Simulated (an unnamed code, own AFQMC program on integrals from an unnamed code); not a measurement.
**TaO₂ (quartet): AFQMC on the coupled-cluster ladder at angle O2–Ta1–O3 = 101.7°, def2-SVP**

Aim: compute TaO₂ (quartet) with auxiliary-field quantum Monte Carlo on the same integrals as coupled cluster, and set the energies side by side.

The runs use the unnamed code, Gaussian basis, and an in-house AFQMC program on its integrals; all values are calculated; def2-SVP, frozen cores.

To be run: PBE (unrestricted); r2SCAN (unrestricted); PBE0 (unrestricted); B3LYP (unrestricted); CCSD(T) on UHF; wB97M-V (unrestricted); B2PLYP (unrestricted); CCSDT(Q) on UHF; Phaseless AFQMC, CISD trial on UHF; CCSD(T) on ROHF; CCSDT(Q) on ROHF; Phaseless AFQMC, CISD trial on ROHF; Phaseless AFQMC, single-determinant trial on ROHF.

2 further runs of the same task are left out: 2 that didn't finish.

**1. The geometry**

The geometry derives from a PBE0/def2-TZVP stationary point (not a proven minimum). One angle is set to the value named; bond lengths are kept. No spin-orbit coupling is included. Elements past krypton take def2 core potentials.

3 atoms, charge 0, spin multiplicity 4.

Atoms are counted from 1 here; the program's logs count them from 0.

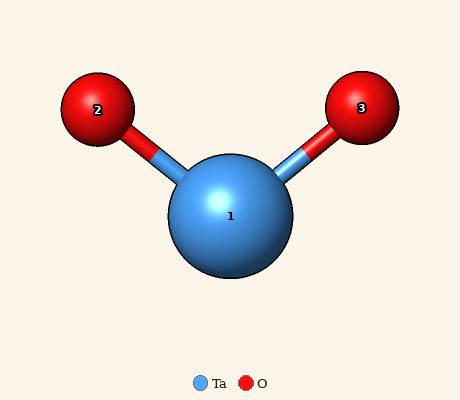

The geometry (tantalum blue, oxygen red); atoms are numbered from 1 in the order of the file.

**2. PBE (unrestricted)**

Contents of in.yaml:

```yaml
crystal:
  periodic: [false, false, false]
  atoms:
    - {symbol: Ta, position_ang: [-0.170275, 0.000000, 0.000000]}
    - {symbol: O, position_ang: [0.962877, 0.000000, -1.391860]}
    - {symbol: O, position_ang: [0.962877, 0.000000, 1.391860]}
basis:
  gaussian: {orbitals: def2-SVP}
magnetization: {spin_polarized: true, initial_magnetization: 3}
hamiltonian: {xc: {name: PBE}}
output: {orbitals: {seedname: orbitals}}
```

Run with:

```
> dft run in.yaml --threads 1 --pin off --events-out ev --progress --plain --max-ram 5632MiB --backend cpu
```

What it wrote:

```text
Functional definition: PBE
  name "PBE"
  cite "Perdew, Burke & Ernzerhof, Phys. Rev. Lett. 77, 3865 (1996) doi:10.1103/PhysRevLett.77.3865"
  parent pbe
  parameter kappa = 0.804
  parameter beta = 0.06672455060314922
  exchange = pbe_x(kappa = kappa, mu = beta*pi^2/3)
  correlation = pbe_c(beta = beta)
590 factors; their error is unknown
mean field evaluation 1: about -5628.8125 eV, gradient 4.6e1 eV
mean field evaluation 2: about -5424.5749 eV, gradient 2.0e2 eV
mean field evaluation 4: about -5636.5693 eV, gradient 1.2e1 eV
mean field evaluation 8: about -5637.3204 eV, gradient 1.6e-1 eV
mean field evaluation 16: about -5637.2898 eV, gradient 1.7e-4 eV
mean field evaluation 32: about -5636.1495 eV, gradient 5.4e0 eV
mean field evaluation 64: about -5636.0856 eV, gradient 4.1e-1 eV
mean field evaluation 96: about -5636.1983 eV, gradient 9.7e0 eV
mean field -5637.28981420 eV, -207.1665795796 hartree, gradient 1.7e-5 eV, S^2 3.757630; 15 other end points of the search recorded, 0 dependent functions left out
reference -5637.28985749 eV, -207.1665811703 hartree; 16, 13 occupied and 44, 47 virtual orbitals, 590 factors
Total energy: -5637.28985749 eV, -207.1665811703 hartree
```

Run time: 11 s. Hardware: 1 thread of AMD EPYC 7R13 (Zen 3), shared host; peak memory 1.6 GiB.

From the report: ⟨S²⟩ of the determinant 3.758 (pure quartet: 3.75).

**3. r2SCAN (unrestricted)**

Edit in.yaml of step 2 so:

```diff
@@ -9,3 +9,2 @@
 magnetization: {spin_polarized: true, initial_magnetization: 3}
-hamiltonian: {xc: {name: PBE}}
-output: {orbitals: {seedname: orbitals}}
+hamiltonian: {xc: {name: r2SCAN}}
```

Launched as before.

What it wrote, cut to the lines that bear on the results:

```text
Functional definition: r2SCAN
  name "r2SCAN"
  cite "Furness, Kaplan, Ning, Perdew & Sun, J. Phys. Chem. Lett. 11, 8208 (2020) doi:10.1021/acs.jpclett.0c02405"
  cite "Furness, Kaplan, Ning, Perdew & Sun, J. Phys. Chem. Lett. 11, 9248 (2020) doi:10.1021/acs.jpclett.0c03077"
  parent r2scan
[...]
590 factors; their error is unknown
[...]
mean field -5639.10682028 eV, -207.2333533213 hartree, gradient 2.9e-6 eV, S^2 3.769598; 10 other end points of the search recorded, 0 dependent functions left out
reference -5639.10684606 eV, -207.2333542689 hartree; 16, 13 occupied and 44, 47 virtual orbitals, 590 factors
Total energy: -5639.10684606 eV, -207.2333542689 hartree
```

It took 18 s on 1 thread of AMD EPYC 7R13 (Zen 3), shared host; peak memory 1.6 GiB.

From the report: ⟨S²⟩ of the determinant 3.770 (pure quartet: 3.75).

**4. PBE0 (unrestricted)**

Edit in.yaml of step 3 so:

```diff
@@ -9,2 +9,3 @@
 magnetization: {spin_polarized: true, initial_magnetization: 3}
-hamiltonian: {xc: {name: r2SCAN}}
+hamiltonian: {xc: {name: PBE0}}
+output: {orbitals: {seedname: orbitals}}
```

Same command.

What it wrote, cut to the lines that bear on the results:

```text
Functional definition: PBE0
  name "PBE0"
  cite "Adamo & Barone, J. Chem. Phys. 110, 6158 (1999) doi:10.1063/1.478522"
  cite "Perdew, Burke & Ernzerhof, Phys. Rev. Lett. 77, 3865 (1996) doi:10.1103/PhysRevLett.77.3865"
  parent pbe
[...]
569 factors; integrals over basis functions are off by at most 6.1e-4 eV
[...]
mean field -5635.25713944 eV, -207.0918801599 hartree, gradient 2.1e-5 eV, S^2 3.782438; 4 other end points of the search recorded, 0 dependent functions left out
reference -5635.25717231 eV, -207.0918813677 hartree; 16, 13 occupied and 44, 47 virtual orbitals, 569 factors
Total energy: -5635.25717231 eV, -207.0918813677 hartree
```

Run time: 3 s. Hardware: 1 thread of AMD EPYC 7R13 (Zen 3), shared host; peak memory 1.6 GiB.

From the report: ⟨S²⟩ of the determinant 3.782 (pure quartet: 3.75).

**5. B3LYP (unrestricted)**

Edit in.yaml of step 4 so:

```diff
@@ -9,3 +9,2 @@
 magnetization: {spin_polarized: true, initial_magnetization: 3}
-hamiltonian: {xc: {name: PBE0}}
-output: {orbitals: {seedname: orbitals}}
+hamiltonian: {xc: {name: B3LYP}}
```

Launched as before.

What it wrote, cut to the lines that bear on the results:

```text
Functional definition: B3LYP
  name "B3LYP"
  cite "Stephens, Devlin, Chabalowski & Frisch, J. Phys. Chem. 98, 11623 (1994) doi:10.1021/j100096a001"
  cite "Becke, Phys. Rev. A 38, 3098 (1988) doi:10.1103/PhysRevA.38.3098"
  cite "Lee, Yang & Parr, Phys. Rev. B 37, 785 (1988) doi:10.1103/PhysRevB.37.785"
  cite "Vosko, Wilk & Nusair, Can. J. Phys. 58, 1200 (1980) doi:10.1139/p80-159"
[...]
569 factors; integrals over basis functions are off by at most 6.1e-4 eV
[...]
mean field -5640.55959718 eV, -207.2867418876 hartree, gradient 4.7e-6 eV, S^2 3.775895; 3 other end points of the search recorded, 0 dependent functions left out
reference -5640.55980515 eV, -207.2867495305 hartree; 16, 13 occupied and 44, 47 virtual orbitals, 569 factors
Total energy: -5640.55980515 eV, -207.2867495305 hartree
```

Run time: 3.1 s. Hardware: 1 thread of AMD EPYC 7R13 (Zen 3), shared host; peak memory 1.6 GiB.

From the report: ⟨S²⟩ of the determinant 3.776 (pure quartet: 3.75).

**6. CCSD(T) on UHF**

Edit in.yaml of step 5 so:

```diff
@@ -9,2 +9,2 @@
 magnetization: {spin_polarized: true, initial_magnetization: 3}
-hamiltonian: {xc: {name: B3LYP}}
+correlation: {method: ccsd_t, electrons: outside_noble_gas, hamiltonian_folder: ham}
```

Run with:

```
> dft run in.yaml --threads 1 --pin off --events-out ev --progress --plain --max-ram 16896MiB --backend cuda --devices 0, --max-vram 18GiB
```

What it wrote, cut to the lines that bear on the results:

```text
Functional definition: HF
  name "HF"
  cite "Fock, Z. Phys. 61, 126 (1930) doi:10.1007/BF01340294"
  parent pbe
[...]
569 factors; integrals over basis functions are off by at most 6.1e-4 eV
[...]
mean field -5603.45178034 eV, -205.9230547716 hartree, gradient 1.7e-6 eV, S^2 3.999621; 26 other end points of the search recorded, 0 dependent functions left out
determinant -5603.45178034 eV, -205.9230547716 hartree, with singles and doubles -5616.23160293 eV, -206.3927045890 hartree
determinant -5603.21697348 eV, -205.9144257786 hartree, with singles and doubles -5615.96165685 eV, -206.3827842536 hartree
determinant -5602.40019584 eV, -205.8844097539 hartree, with singles and doubles -5615.14945923 eV, -206.3529365416 hartree
determinant -5602.08182126 eV, -205.8727097037 hartree, with singles and doubles -5614.75686591 eV, -206.3385090032 hartree
[...]
determinant -5600.32225812 eV, -205.8080469510 hartree, with singles and doubles -5611.38791326 eV, -206.2147022770 hartree
determinant -5600.19720902 eV, -205.8034514813 hartree, with singles and doubles -5611.12688290 eV, -206.2051095882 hartree
determinant -5603.45178034 eV, -205.9230547716 hartree, with singles and doubles -5616.24555442 eV, -206.3932172971 hartree
determinant -5603.21697348 eV, -205.9144257786 hartree, with singles and doubles -5615.97337304 eV, -206.3832148156 hartree
6 core orbitals not correlated: weight in the atoms' cores, before any rotation towards them, 0.961 or more for the frozen orbitals, at most 0.033 for the correlated occupied ones
reference -5603.45178034 eV, -205.9230547716 hartree; 10, 7 occupied and 44, 47 virtual orbitals, 569 factors
second order -12.09444562 eV of doubles, -0.00000000 eV of singles
cycle   1  -12.79377142 eV  change    2.7e-6 eV  update   2.7e-6
perturbative correction -0.60211329 eV, -0.0221272553 hartree
Total energy: -5616.84766505 eV, -206.4153444546 hartree
```

Run time: 40 s. Hardware: 1 × NVIDIA H100 80GB HBM3 with 1 thread of AMD EPYC 7R13 (Zen 3), shared host; peak host memory 1.6 GiB.

From the report: ⟨S²⟩ of the determinant 4.000 (pure quartet: 3.75); correlation -13.3959 eV; T1 0.058; largest double amplitude 0.08.

This run also writes the integrals to the folder ham.

**7. wB97M-V (unrestricted)**

Edit in.yaml of step 6 so:

```diff
@@ -9,2 +9,3 @@
 magnetization: {spin_polarized: true, initial_magnetization: 3}
-correlation: {method: ccsd_t, electrons: outside_noble_gas, hamiltonian_folder: ham}
+hamiltonian: {xc: {name: wB97M-V}}
+output: {orbitals: {seedname: orbitals}}
```

Run with:

```
> dft run in.yaml --threads 1 --pin off --events-out ev --progress --plain --max-ram 5632MiB --backend cpu
```

What it wrote, cut to the lines that bear on the results:

```text
Functional definition: wB97M-V
  name "wB97M-V"
  cite "Mardirossian & Head-Gordon, J. Chem. Phys. 144, 214110 (2016) doi:10.1063/1.4952647"
  cite "Becke, J. Chem. Phys. 107, 8554 (1997) doi:10.1063/1.475007"
  cite "Vydrov & Van Voorhis, J. Chem. Phys. 133, 244103 (2010) doi:10.1063/1.3521275"
  # Of w^i u^j: cxij and so on, Table III.
[...]
  gx(w, u) = 1 - cx + cx01*u + cx10*w
  gss(w, u) = css00 + css04*u^4 + css10*w + css20*w^2 + css43*w^4*u^3
  gos(w, u) = cos00 + cos10*w + (cos20 + cos21*u)*w^2 + (cos60 + cos61*u)*w^6
[...]
      + integral(e_c_pw_mod_opposite_spin*gos(b97_w_opposite, b97_u_opposite)) + vv10(b, c)
569 factors; integrals over basis functions are off by at most 6.1e-4 eV
124 factors; integrals over basis functions are off by at most 1.7e-4 eV
[...]
mean field -5636.07835907 eV, -207.1220594245 hartree, gradient 7.7e-6 eV, S^2 3.787985; 3 other end points of the search recorded, 0 dependent functions left out
reference -5636.07840384 eV, -207.1220610700 hartree; 16, 13 occupied and 44, 47 virtual orbitals, 569 factors
Total energy: -5636.07840384 eV, -207.1220610700 hartree
```

It took 14 s on 1 thread of AMD EPYC 7R13 (Zen 3), shared host; peak memory 1.6 GiB.

From the report: ⟨S²⟩ of the determinant 3.788 (pure quartet: 3.75).

**8. B2PLYP (unrestricted)**

Edit in.yaml of step 7 so:

```diff
@@ -9,3 +9,3 @@
 magnetization: {spin_polarized: true, initial_magnetization: 3}
-hamiltonian: {xc: {name: wB97M-V}}
-output: {orbitals: {seedname: orbitals}}
+hamiltonian: {xc: {name: B2PLYP}}
+correlation: {electrons: outside_noble_gas}
```

Launched as before.

What it wrote, cut to the lines that bear on the results:

```text
Functional definition: B2PLYP
  name "B2PLYP"
  cite "Grimme, J. Chem. Phys. 124, 034108 (2006) doi:10.1063/1.2148954"
  cite "Becke, Phys. Rev. A 38, 3098 (1988) doi:10.1103/PhysRevA.38.3098"
  cite "Lee, Yang & Parr, Phys. Rev. B 37, 785 (1988) doi:10.1103/PhysRevB.37.785"
[...]
569 factors; integrals over basis functions are off by at most 6.1e-4 eV
[...]
mean field -5626.87592126 eV, -206.7838760730 hartree, gradient 4.4e-6 eV, S^2 3.840062; 7 other end points of the search recorded, 0 dependent functions left out
6 core orbitals not correlated: weight in the atoms' cores, before any rotation towards them, 0.976 or more for the frozen orbitals, at most 0.020 for the correlated occupied ones
reference -5626.87605213 eV, -206.7838808823 hartree; 10, 7 occupied and 44, 47 virtual orbitals, 569 factors
second order -17.09696367 eV of doubles, -0.00000000 eV of singles
Total energy: -5631.49223232 eV, -206.9535223753 hartree
```

Wall time 7 s (1 thread of AMD EPYC 7R13 (Zen 3), shared host); peak memory 1.6 GiB.

From the report: ⟨S²⟩ of the determinant 3.840 (pure quartet: 3.75).

**9. CCSDT(Q) on UHF**

Edit in.yaml of step 8 so:

```diff
@@ -9,3 +9,2 @@
 magnetization: {spin_polarized: true, initial_magnetization: 3}
-hamiltonian: {xc: {name: B2PLYP}}
-correlation: {electrons: outside_noble_gas}
+correlation: {method: ccsdt_q, electrons: outside_noble_gas}
```

Run with:

```
> dft run in.yaml --threads 1 --pin off --events-out ev --progress --plain --max-ram 16896MiB --backend cuda --devices 0, --max-vram 18GiB
```

What it wrote, cut to the lines that bear on the results:

```text
Functional definition: HF
  name "HF"
  cite "Fock, Z. Phys. 61, 126 (1930) doi:10.1007/BF01340294"
  parent pbe
[...]
1078 factors; integrals over basis functions are off by at most 1.2e-7 eV
[...]
mean field -5603.45202816 eV, -205.9230638785 hartree, gradient 1.7e-6 eV, S^2 3.999622; 26 other end points of the search recorded, 0 dependent functions left out
determinant -5603.45202816 eV, -205.9230638785 hartree, with singles and doubles -5616.23187125 eV, -206.3927144498 hartree
determinant -5603.21720852 eV, -205.9144344159 hartree, with singles and doubles -5615.96190832 eV, -206.3827934951 hartree
determinant -5602.40044038 eV, -205.8844187406 hartree, with singles and doubles -5615.14972467 eV, -206.3529462966 hartree
determinant -5602.08206348 eV, -205.8727186054 hartree, with singles and doubles -5614.75712767 eV, -206.3385186226 hartree
[...]
determinant -5600.19742891 eV, -205.8034595624 hartree, with singles and doubles -5611.12716103 eV, -206.2051198094 hartree
determinant -5603.45202816 eV, -205.9230638785 hartree, with singles and doubles -5616.24582265 eV, -206.3932271543 hartree
determinant -5603.21720852 eV, -205.9144344159 hartree, with singles and doubles -5615.97362453 eV, -206.3832240578 hartree
6 core orbitals not correlated: weight in the atoms' cores, before any rotation towards them, 0.961 or more for the frozen orbitals, at most 0.033 for the correlated occupied ones
reference -5603.45202816 eV, -205.9230638785 hartree; 10, 7 occupied and 44, 47 virtual orbitals, 1078 factors
second order -12.09449105 eV of doubles, -0.00000000 eV of singles
cycle   1  -11.56735967 eV  change    5.3e-1 eV  update   2.2e-1
[...]
cycle  27  -13.47208556 eV  change   -1.3e-6 eV  update   1.4e-6
perturbative correction -0.09262605 eV, -0.0034039446 hartree
Total energy: -5617.01673977 eV, -206.4215578358 hartree
```

Wall time 74 s (1 × NVIDIA H100 80GB HBM3 with 1 thread of AMD EPYC 7R13 (Zen 3), shared host); peak host memory 1.6 GiB.

From the report: ⟨S²⟩ of the determinant 4.000 (pure quartet: 3.75); correlation -13.5647 eV; T1 0.060; largest double amplitude 0.10.

**10. Phaseless AFQMC, CISD trial on UHF**

It reads the integrals that the CCSD(T) run on this determinant wrote.

Run with:

```
> afqmc ham --method phaseless --trial cisd --walkers 4000 --populations 20 --least-time 60 --time-step 0.005 --steps-per-block 50 --equilibration-blocks 40 --max-blocks 4000 --target-error 0.00024 --factor-cut 1e-05 --start spin_pure --seed 5608 --release-times 0.24,0.6,1.2,1.8,2.6 --release-step 0.04 --release-every 4 --taylor-order 6
```

What it wrote:

```text
orbitals 54  electrons 10 7  factors 450 of 569
reference energy -205.92305477 Eh
CCSD correlation -0.47016274 Eh in 18 cycles, weight of the determinant in the CISD state 0.7451
energy of the start -206.362173 Eh
 block  time / (1/Eh)  mean weight  energy / Eh
     1     0.250  0.9999  -206.374004
     2     0.500  1.0004  -206.389125
     3     0.750  1.0004  -206.398150
     4     1.000  0.9994  -206.404991
     5     1.250  1.0004  -206.408776
     6     1.500  1.0001  -206.410126
     7     1.750  1.0002  -206.409440
     8     2.000  0.9994  -206.410505
     9     2.250  0.9995  -206.414945
    10     2.500  1.0000  -206.415425
    11     2.750  1.0000  -206.415260
    13     3.250  0.9999  -206.415031
    15     3.750  0.9999  -206.417918
    17     4.250  0.9999  -206.416230
    19     4.750  0.9998  -206.420607
    21     5.250  0.9998  -206.419358
    23     5.750  0.9996  -206.416966
    25     6.250  1.0001  -206.419390
    27     6.750  1.0002  -206.418115
    29     7.250  0.9998  -206.419766
    31     7.750  1.0004  -206.419036
    33     8.250  0.9996  -206.416963
    35     8.750  0.9997  -206.415609
    37     9.250  0.9999  -206.417470
    39     9.750  1.0004  -206.414718
    41    10.250  1.0001  -206.421541
    43    10.750  1.0001  -206.420882
    45    11.250  0.9998  -206.418507
    47    11.750  1.0001  -206.418413
    49    12.250  1.0000  -206.415891
    51    12.750  0.9994  -206.414904
    53    13.250  1.0003  -206.418059
    55    13.750  0.9998  -206.418434
    57    14.250  1.0001  -206.421323
    59    14.750  1.0001  -206.413880
    61    15.250  0.9998  -206.414011
    63    15.750  0.9999  -206.413843
    65    16.250  0.9998  -206.415953
    67    16.750  1.0002  -206.413985
    69    17.250  0.9997  -206.412452
    71    17.750  1.0003  -206.419237
    73    18.250  0.9998  -206.417358
    75    18.750  0.9998  -206.417898
    77    19.250  1.0000  -206.414721
    79    19.750  0.9997  -206.414384
    81    20.250  1.0006  -206.418087
    83    20.750  0.9992  -206.416553
    85    21.250  1.0004  -206.416805
    87    21.750  1.0000  -206.418028
    89    22.250  1.0000  -206.414434
    91    22.750  0.9995  -206.417232
    93    23.250  1.0003  -206.415436
    95    23.750  1.0002  -206.417500
    97    24.250  0.9998  -206.417575
    99    24.750  0.9996  -206.415970
   101    25.250  1.0001  -206.417653
   103    25.750  1.0008  -206.414995
   105    26.250  1.0000  -206.414043
   107    26.750  1.0001  -206.414626
   109    27.250  0.9995  -206.413380
   111    27.750  0.9997  -206.416357
   113    28.250  1.0002  -206.410412
   115    28.750  0.9997  -206.414335
   117    29.250  1.0002  -206.413974
   119    29.750  1.0005  -206.416253
error from the spread of 20 populations
released: time / (1/Eh)  energy / Eh  error  mean overlap
  0.24  -206.417260  0.000414  0.9982
  0.60  -206.418222  0.000422  0.9953
  1.20  -206.418564  0.000602  0.9913
  1.80  -206.448762  0.028982  0.9920
  2.60  -206.417585  0.001122  1.0025
energy -206.416208 +/- 0.000492 Eh
```

Energy -5616.8712 ± 0.0134 eV. Caveats: constraint bias not in the error; error above the target.

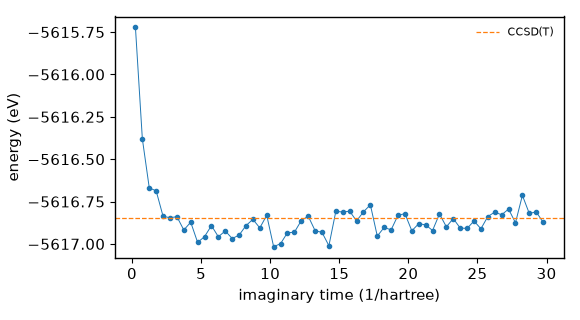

Block energies along the walk.

**11. CCSD(T) on ROHF**

Edit in.yaml of step 9 so:

```diff
@@ -8,3 +8,3 @@
   gaussian: {orbitals: def2-SVP}
-magnetization: {spin_polarized: true, initial_magnetization: 3}
-correlation: {method: ccsdt_q, electrons: outside_noble_gas}
+magnetization: {spin_polarized: false, initial_magnetization: 3}
+correlation: {method: ccsd_t, electrons: outside_noble_gas, hamiltonian_folder: ham}
```

Run with:

```
> dft run in.yaml --threads 1 --pin off --events-out ev --progress --plain --max-ram 16896MiB --backend cuda --devices 0, --max-vram 18GiB
```

What it wrote, cut to the lines that bear on the results:

```text
Functional definition: HF
  name "HF"
  cite "Fock, Z. Phys. 61, 126 (1930) doi:10.1007/BF01340294"
  parent pbe
[...]
569 factors; integrals over basis functions are off by at most 6.1e-4 eV
[...]
mean field -5603.12975747 eV, -205.9112206492 hartree, gradient 2.0e-6 eV, S^2 3.750000; 46 other end points of the search recorded, 0 dependent functions left out
[...]
determinant -5603.12975747 eV, -205.9112206492 hartree, with singles and doubles -5615.85593791 eV, -206.3788991543 hartree
determinant -5602.92424930 eV, -205.9036683633 hartree, with singles and doubles -5615.59593640 eV, -206.3693442750 hartree
determinant -5602.83335230 eV, -205.9003279602 hartree, with singles and doubles -5615.19821063 eV, -206.3547281227 hartree
determinant -5602.42294901 eV, -205.8852459176 hartree, with singles and doubles -5614.70959807 eV, -206.3367719423 hartree
[...]
determinant -5602.92424930 eV, -205.9036683633 hartree, with singles and doubles -5615.73352377 eV, -206.3744005177 hartree
determinant -5602.39700343 eV, -205.8842924349 hartree, with singles and doubles -5616.07377648 eV, -206.3869045741 hartree
determinant -5602.24641203 eV, -205.8787583031 hartree, with singles and doubles -5615.82002900 eV, -206.3775795261 hartree
6 core orbitals not correlated: weight in the atoms' cores, before any rotation towards them, 0.968 or more for the frozen orbitals, at most 0.027 for the correlated occupied ones
reference -5602.39700343 eV, -205.8842924349 hartree; 10, 7 occupied and 44, 47 virtual orbitals, 569 factors
second order -14.00095977 eV of doubles, -0.36697197 eV of singles
cycle   1  -12.79680030 eV  change   -5.1e-1 eV  update   1.3e-1
[...]
cycle  18  -13.67677758 eV  change   -3.6e-6 eV  update   5.2e-6
perturbative correction -0.74827609 eV, -0.0274986391 hartree
WARN: these amplitudes may be one of several solutions (largest doubles amplitude 0.08, level shift 5.90 eV)
Total energy: -5616.82205709 eV, -206.4144033794 hartree
```

Run time: 87 s. Hardware: 1 × NVIDIA H100 80GB HBM3 with 1 thread of AMD EPYC 7R13 (Zen 3), shared host; peak host memory 1.6 GiB.

From the report: correlation -14.4251 eV; T1 0.045; largest double amplitude 0.08. The report flags that the cluster equations may have other roots.

This run also writes the integrals to the folder ham.

(Part 1 of 2 ends here.)
